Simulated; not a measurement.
# Run report: Al18Ga, single-point calculation (part 1 of 2)

Al18Ga (slab, 19 atoms in the cell), computed with DFT PBE, scalar-relativistic, plane waves, PAW, PAW set soft_1, spin-polarised.

The structure derives from a Materials Project entry. Figures and captions count atoms from 1; the log counts them from 0 in places.

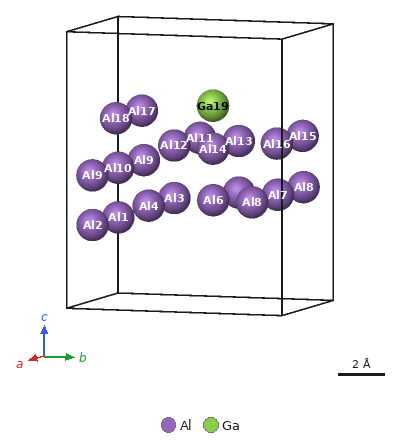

**Figure 1.** The input geometry (spheres-only view of the cell of the calculation, with the vacuum cut short, seen slightly off an axis; atoms are numbered from 1 in the order of the input). An atom can appear more than once, as a periodic image.

**Input**
```yaml
crystal:
  lattice:
    - [5.707086311, 0.0, 0.0]
    - [-1.4267715777, 9.7014842372, 0.0]
    - [0.0, 0.0, 21.7903703877]
  atoms:
    - { symbol: Al, position: [0.2662216041, 0.0648864163, 0.1835673249] }
    - { symbol: Al, position: [0.7662216041, 0.0648864163, 0.1835673249] }
    - { symbol: Al, position: [0.3354806058, 0.3419224231, 0.2292626115] }
    - { symbol: Al, position: [0.8354806058, 0.3419224231, 0.2292626115] }
    - { symbol: Al, position: [0.1493324061, 0.5973296244, 0.2384016687] }
    - { symbol: Al, position: [0.6493324061, 0.5973296244, 0.2384016687] }
    - { symbol: Al, position: [0.4631842064, 0.8527368258, 0.2475407261] }
    - { symbol: Al, position: [0.9631842064, 0.8527368258, 0.2475407261] }
    - { symbol: Al, position: [0.0319772075, 0.1277109158, 0.293713881] }
    - { symbol: Al, position: [0.5319772075, 0.1277109158, 0.293713881] }
    - { symbol: Al, position: [0.0997917578, 0.4042231245, 0.3452563316] }
    - { symbol: Al, position: [0.5997917578, 0.4042231245, 0.3452563316] }
    - { symbol: Al, position: [0.4144000538, 0.6596656467, 0.3524469378] }
    - { symbol: Al, position: [0.9144000538, 0.6596656467, 0.3524469378] }
    - { symbol: Al, position: [0.226307693, 0.9110819227, 0.3607551943] }
    - { symbol: Al, position: [0.726307693, 0.9110819227, 0.3607551943] }
    - { symbol: Al, position: [0.2962427187, 0.1814071959, 0.4034061942] }
    - { symbol: Al, position: [0.7962427187, 0.1814071959, 0.4034061942] }
    - { symbol: Ga, position: [0.4837427187, 0.5564071959, 0.4249753548], spin: 1.0 }
basis:
  ecutwfc: 420
kpoints:
  mp_grid: { grid: [5, 3, 1] }
hamiltonian:
  xc: pbe
  pseudopotentials: { kind: paw, paw: { folder: soft_1 } }
scf:
  occupations: { method: gaussian, width: 0.1 }
output:
  forces: true
  eigenvalues: true
  populations: true
  write_density: true
  write_potential: true
  elf: true
  volumetric_format: npy
magnetization:
  spin_polarized: true
efield:
  axis: 3
  dipole_correction: true
  ramp_width: 0.04
```

Hardware: 1 thread of AMD EPYC (Zen 5), 16 GiB of memory available, shared host.

Command:
```bash
dft run input.yaml --threads 1 --pin off --max-ram 3072MiB --backend cpu --events-out ev --progress --plain --runs-dir out
```

**Output**
```
Engine: dft, x86_64-unknown-linux-gnu
Pseudopotentials: kind: paw
Pseudopotential: Al, paw, valence charge 3, recommended cutoff 420 eV (normal), [file]
Pseudopotential: Ga, paw, valence charge 13, recommended cutoff 420 eV (normal), [file]
Functional definition: PBE
  parameter kappa = 0.804
  parameter beta = 0.06672455060314922
  exchange = pbe_x(kappa = kappa, mu = beta*pi^2/3)
  correlation = pbe_c(beta = beta)
Crystal: 19 atoms, lattice volume = 1206.472 Å³
Basis set: ecut = 420 eV, 23617 PW (Γ), exchange–correlation on 80×144×300 points (8 copies of the dense FFT grid, shifted against one another)
Bands: 53, of which v1, the nominal top of the filled ones, is band 34 counted from 1 (33 counted from 0)
Symmetry: 1 space group operations
k-points: 8 of 15 (time reversal used)
Non-local potential: Al, projectors of the file, l = 0: 2, l = 1: 2, l = 2: 1
Non-local potential: Ga, projectors of the file, l = 0: 2, l = 1: 2, l = 2: 3, l = 3: 1
PAW form: soft (Blöchl's): semilocal exchange-correlation on the pseudo side does not see the compensation charge
PAW one-centre angular grid: Al, 110 points (default); XC on 64 Gauss nodes
PAW one-centre angular grid: Ga, 590 points (default); XC on 64 Gauss nodes
Initial density: superposition of atomic densities (neutral atoms: chi_scale 0, normalization atom)
Starting moments: Σ|m| = 1 μB on 1 of 19 sites
Initial wavefunctions: pseudopotential atomic-orbital guess
Functional: x = pbe(κ = 0.804, μ = 0.2195149727645171), c = pbe(β = 0.06672455060314922)
SCF iter   1: F=—  HF=-13452.401245 eV  |F-HF|=—  |Δ(HF+E_count)|=         —  Δρ=1.59e-2 (↑1.59e-2 ↓1.47e-2)  dr2=1.66e1  dr2_m=1.93e0  M=0.097 μB ∫|m|=0.151 μB  β_m=0.30  ethr=3.10e-3  p=-0.000 e·Å  D=-1.12e-7 V/Å  ΔV_dip=0.00 eV  dr2_dipole=1.96e-2  V_vac-E_F(+/−)=6.17/6.17 eV  ⟨swp⟩=8.9  Hψ=5097  notcnv=0  defer=2
efield: sawtooth ramp at fractional position 0.7843 (placed from the atoms, in the widest stretch of the axis that holds none; the zero of the levels goes with the place), width 0.0400; the density the first Hamiltonian is built on has a dipole p = -0.000 e·Å; the dipole correction subtracts the counter field D = -1.12e-7 V/Å, which shifts the + side's vacuum level by +0.00 eV against the − side's; the planar-averaged density in the ramp window peaks in size at 9.5e-7 e/Å³
preconditioner: auto → LDOS  [metal: Δε(μ)=0.003 eV  Ē_g=6.127 eV  σ=0.100 eV  W_gap=0.01  n_scr=106 (ndim 8)  ℏωp=8.1 eV  f_vac=0.568  D(μ)=10.15/eV (n_scr^D=30)]
spin=Collinear: LDOS preconditioning applied to the charge; magnetization (m = ρ↑ − ρ↓) channel mixes plain (no charge-response kernel on spin).
SCF iter   2: F=—  HF=-13450.435050 eV  |F-HF|=—  |Δ(HF+E_count)|=    1.97e0  Δρ=1.09e-2 (↑1.09e-2 ↓1.03e-2)  dr2=6.47e0  dr2_m=9.61e-1  M=0.113 μB ∫|m|=0.140 μB  β_m=0.30  ethr=3.10e-3  p=0.005 e·Å  D=6.90e-4 V/Å  ΔV_dip=-0.02 eV  dr2_dipole=2.74e-2  V_vac-E_F(+/−)=5.47/5.48 eV  ⟨swp⟩=2.3  Hψ=1380  notcnv=0  defer=166  κ⁻¹=1.0e0(r=1)
SCF iter   3: F=—  HF=-13449.277004 eV  |F-HF|=—  |Δ(HF+E_count)|=    1.16e0  Δρ=7.27e-3 (↑6.69e-3 ↓7.27e-3)  dr2=4.40e-1  dr2_m=4.81e-1  M=0.119 μB ∫|m|=0.138 μB  β_m=0.30  ethr=3.10e-3  p=-0.004 e·Å  D=-5.73e-4 V/Å  ΔV_dip=0.01 eV  dr2_dipole=3.76e-2  V_vac-E_F(+/−)=4.44/4.43 eV  ⟨swp⟩=3.1  Hψ=1557  notcnv=0  defer=164  κ⁻¹=3.8e-3(r=2)
SCF iter   4: F=—  HF=-13449.304978 eV  |F-HF|=—  |Δ(HF+E_count)|=   2.80e-2  Δρ=4.81e-3 (↑4.73e-3 ↓4.81e-3)  dr2=1.46e-1  dr2_m=2.41e-1  M=0.106 μB ∫|m|=0.123 μB  β_m=0.30  ethr=6.57e-4  p=-0.027 e·Å  D=-4.08e-3 V/Å  ΔV_dip=0.09 eV  dr2_dipole=9.02e-3  V_vac-E_F(+/−)=4.50/4.41 eV  ⟨swp⟩=2.4  Hψ=1625  notcnv=0  defer=168  κ⁻¹=2.1e-3(r=3)
SCF iter   5: F=—  HF=-13449.304987 eV  |F-HF|=—  |Δ(HF+E_count)|=   9.21e-6  Δρ=3.43e-3 (↑3.24e-3 ↓3.43e-3)  dr2=2.88e-2  dr2_m=1.21e-1  M=0.093 μB ∫|m|=0.109 μB  β_m=0.30  ethr=2.19e-4  p=-0.037 e·Å  D=-5.55e-3 V/Å  ΔV_dip=0.12 eV  dr2_dipole=2.61e-3  V_vac-E_F(+/−)=4.34/4.22 eV  ⟨swp⟩=2.2  Hψ=993  notcnv=0  defer=168  κ⁻¹=6.0e-4(r=4)
SCF iter   6: F=—  HF=-13449.311940 eV  |F-HF|=—  |Δ(HF+E_count)|=   6.95e-3  Δρ=2.37e-3 (↑2.32e-3 ↓2.37e-3)  dr2=3.92e-3  dr2_m=6.06e-2  M=0.083 μB ∫|m|=0.097 μB  β_m=0.30  ethr=4.30e-5  p=-0.040 e·Å  D=-5.93e-3 V/Å  ΔV_dip=0.13 eV  dr2_dipole=3.91e-4  V_vac-E_F(+/−)=4.36/4.23 eV  ⟨swp⟩=2.5  Hψ=1184  notcnv=0  defer=168  κ⁻¹=5.3e-5(r=5)
SCF iter   7: F=—  HF=-13449.314743 eV  |F-HF|=—  |Δ(HF+E_count)|=   2.80e-3  Δρ=1.66e-3 (↑1.66e-3 ↓1.66e-3)  dr2=1.52e-3  dr2_m=3.04e-2  M=0.075 μB ∫|m|=0.088 μB  β_m=0.48  ethr=5.84e-6  p=-0.041 e·Å  D=-6.22e-3 V/Å  ΔV_dip=0.14 eV  dr2_dipole=6.42e-5  V_vac-E_F(+/−)=4.34/4.21 eV  ⟨swp⟩=2.6  Hψ=1194  notcnv=0  defer=168
Mixer restart at iter 7: flushing history
spin-set hold released at iteration 7 (site moments contracting): the magnetisation degrees of freedom join the quasi-Newton model from the next iteration; the mixer history was flushed
SCF iter   8: F=—  HF=-13449.315867 eV  |F-HF|=—  |Δ(HF+E_count)|=   1.12e-3  Δρ=8.88e-4 (↑8.83e-4 ↓8.88e-4)  dr2=1.01e-3  dr2_m=8.57e-3  M=0.063 μB ∫|m|=0.074 μB  β_m=0.53  ethr=2.27e-6  p=-0.041 e·Å  D=-6.20e-3 V/Å  ΔV_dip=0.14 eV  dr2_dipole=5.69e-5  V_vac-E_F(+/−)=4.35/4.21 eV  ⟨swp⟩=1.6  Hψ=774  notcnv=0  defer=168
density mixer auto → msr1: a metal under ldos (density of states about μ 0.93 of a free-electron gas's, 106 screened modes)
SCF iter   9: F=—  HF=-13449.317159 eV  |F-HF|=—  |Δ(HF+E_count)|=   1.29e-3  Δρ=1.58e-4 (↑1.53e-4 ↓1.58e-4)  dr2=2.33e-4  dr2_m=2.56e-4  M=0.039 μB ∫|m|=0.046 μB  β_m=0.77  ethr=1.51e-6  p=-0.041 e·Å  D=-6.18e-3 V/Å  ΔV_dip=0.13 eV  dr2_dipole=2.41e-5  V_vac-E_F(+/−)=4.35/4.21 eV  ⟨swp⟩=2.1  Hψ=1221  notcnv=0  defer=168
SCF iter  10: F=—  HF=-13449.318306 eV  |F-HF|=—  |Δ(HF+E_count)|=   1.15e-3  Δρ=2.39e-5 (↑1.84e-5 ↓2.39e-5)  dr2=2.84e-5  dr2_m=3.71e-6  M=0.026 μB ∫|m|=0.030 μB  β_m=0.88  ethr=3.48e-7  p=-0.041 e·Å  D=-6.19e-3 V/Å  ΔV_dip=0.13 eV  dr2_dipole=4.58e-6  V_vac-E_F(+/−)=4.35/4.21 eV  ⟨swp⟩=2.0  Hψ=1145  notcnv=0  defer=168
SCF iter  11: F=—  HF=-13449.318330 eV  |F-HF|=—  |Δ(HF+E_count)|=   2.37e-5  Δρ=1.69e-5 (↑1.26e-5 ↓1.69e-5)  dr2=9.99e-6  dr2_m=2.08e-6  M=0.019 μB ∫|m|=0.022 μB  β_m=0.94  ethr=4.24e-8  p=-0.041 e·Å  D=-6.22e-3 V/Å  ΔV_dip=0.14 eV  dr2_dipole=1.49e-6  V_vac-E_F(+/−)=4.35/4.21 eV  ⟨swp⟩=2.0  Hψ=1388  notcnv=0  defer=168
SCF iter  12: F=—  HF=-13449.318347 eV  |F-HF|=—  |Δ(HF+E_count)|=   1.74e-5  Δρ=9.47e-6 (↑8.87e-6 ↓9.47e-6)  dr2=2.56e-6  dr2_m=6.97e-7  M=0.011 μB ∫|m|=0.012 μB  β_m=0.85  ethr=1.49e-8  p=-0.042 e·Å  D=-6.24e-3 V/Å  ΔV_dip=0.14 eV  dr2_dipole=6.88e-8  V_vac-E_F(+/−)=4.35/4.21 eV  ⟨swp⟩=2.1  Hψ=1236  notcnv=0  defer=168
SCF iter  13: F=—  HF=-13449.318353 eV  |F-HF|=—  |Δ(HF+E_count)|=   5.56e-6  Δρ=5.08e-6 (↑5.08e-6 ↓4.48e-6)  dr2=2.46e-7  dr2_m=2.32e-7  M=0.006 μB ∫|m|=0.007 μB  β_m=0.93  ethr=3.82e-9  p=-0.042 e·Å  D=-6.26e-3 V/Å  ΔV_dip=0.14 eV  dr2_dipole=1.95e-8  V_vac-E_F(+/−)=4.35/4.21 eV  ⟨swp⟩=3.2  Hψ=1565  notcnv=0  defer=168
SCF iter  14: F=—  HF=-13449.318354 eV  |F-HF|=—  |Δ(HF+E_count)|=   1.12e-6  Δρ=3.80e-6 (↑3.80e-6 ↓3.43e-6)  dr2=8.10e-8  dr2_m=1.15e-7  M=0.005 μB ∫|m|=0.005 μB  β_m=0.96  ethr=1.49e-10  p=-0.042 e·Å  D=-6.26e-3 V/Å  ΔV_dip=0.14 eV  dr2_dipole=2.20e-11  V_vac-E_F(+/−)=4.35/4.21 eV  ⟨swp⟩=30.4  Hψ=9395  notcnv=0
SCF iter  15: F=—  HF=-13449.318355 eV  |F-HF|=—  |Δ(HF+E_count)|=   1.12e-6  Δρ=1.71e-6 (↑1.63e-6 ↓1.71e-6)  dr2=1.10e-7  dr2_m=1.31e-8  M=0.002 μB ∫|m|=0.002 μB  β_m=0.77  ethr=1.21e-10  p=-0.042 e·Å  D=-6.26e-3 V/Å  ΔV_dip=0.14 eV  dr2_dipole=6.08e-9  V_vac-E_F(+/−)=4.35/4.21 eV  ⟨swp⟩=12.9  Hψ=6903  notcnv=0
SCF iter  16: F=—  HF=-13449.318355 eV  |F-HF|=—  |Δ(HF+E_count)|=   1.23e-7  Δρ=5.22e-7 (↑5.22e-7 ↓5.00e-7)  dr2=3.57e-9  dr2_m=2.57e-9  M=0.001 μB ∫|m|=0.001 μB  β_m=0.89  ethr=1.21e-10  p=-0.042 e·Å  D=-6.26e-3 V/Å  ΔV_dip=0.14 eV  dr2_dipole=7.06e-10  V_vac-E_F(+/−)=4.35/4.21 eV  ⟨swp⟩=8.6  Hψ=5802  notcnv=0
SCF iter  17: F=—  HF=-13449.318355 eV  |F-HF|=—  |Δ(HF+E_count)|=   3.54e-8  Δρ=9.97e-8 (↑9.97e-8 ↓9.64e-8)  dr2=3.95e-10  dr2_m=8.41e-11  M=0.000 μB ∫|m|=0.000 μB  β_m=0.94  ethr=5.32e-12  p=-0.042 e·Å  D=-6.26e-3 V/Å  ΔV_dip=0.14 eV  dr2_dipole=3.26e-11  V_vac-E_F(+/−)=4.35/4.21 eV  ⟨swp⟩=10.1  Hψ=5208  notcnv=0
SCF iter  18: F=-13449.318355 eV  HF=-13449.318355 eV  |F-HF|=2.27e-10  |Δ(HF+E_count)|=   1.84e-9  Δρ=2.19e-8 (↑2.16e-8 ↓2.19e-8)  dr2=6.34e-11  dr2_m=1.28e-12  M=0.000 μB ∫|m|=0.000 μB  ethr=1.00e-12  p=-0.042 e·Å  D=-6.26e-3 V/Å  ΔV_dip=0.14 eV  dr2_dipole=2.99e-12  V_vac-E_F(+/−)=4.35/4.21 eV  ⟨swp⟩=8.2  Hψ=4448  notcnv=0
SCF 1 converged in 18 iterations: F = -13449.318355 eV  dr2 = 6.34e-11
  greatest PAW one-centre occupation: 0.995 electrons in one spin orbital (limit 2), on the Ga atom at site 18 (counted from 0), in its partial waves of l = 2
```

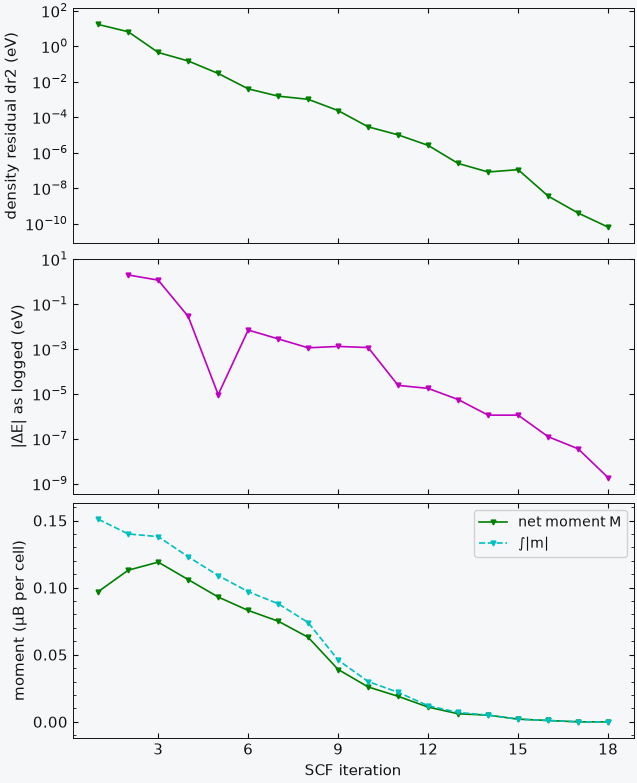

**Figure 2.** Convergence of the self-consistent field: density residual dr2, size of the energy change and magnetic moment against the SCF iteration. The residual falls almost steadily, with no more than small rises. The net moment goes from 0.1 to 0.0 μB per cell, and ∫|m| falls to zero.

Cost: the PBE single point behind this (19 atoms in its input) took 85 s on one thread of AMD EPYC 9R45 (Zen 5). The machine was shared with other jobs. The program was a development build.
